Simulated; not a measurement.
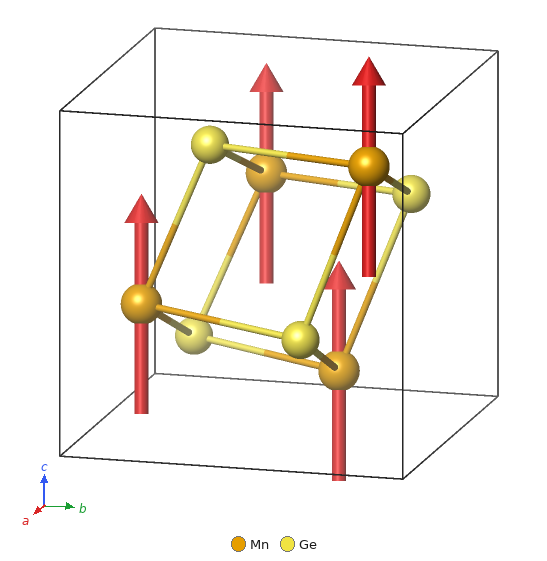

The figure gives a ball-and-stick picture of the atoms, viewed slightly off an axis. The frame is the simulation cell; atoms at its boundary are shown with their periodic copies. Arrows are the site magnetic moments above 0.25 μB; longer means larger, and red and blue are up and down (without spin-orbit coupling the axis itself is arbitrary).

This is the state reached for MnGe. Level of theory and settings: DFT PBE, scalar-relativistic, plane waves, PAW, a basis cut at 420 eV, an 8×8×8 sampling of the Brillouin zone, Gaussian smearing of 0.1 eV, collinear spins.

Question: Characterise the magnetic order.

Answer: Ferromagnetic (within this cell). Site moments: 4 Mn +2.1 μB. The net spin moment of the whole cell is 7.9 μB, including what lies between the atoms and on sites without an arrow.

The model was built from a structure listed in the Materials Project. Earlier steps of the study may have refined or changed the cell and positions. It was run through an electronic-structure code as a DFT input.

Run time: the PBE single point behind this (8 atoms in its input) needed 3.5 min (wall time) on 2 threads of Arm Neoverse V1, with a peak memory of 2.2 GiB. Launch command: `dft run input.yaml --threads 2 --pin off --max-ram 5120MiB --backend cpu --events-out ev --progress --plain --runs-dir out`. The host was shared, and the program was a development build.
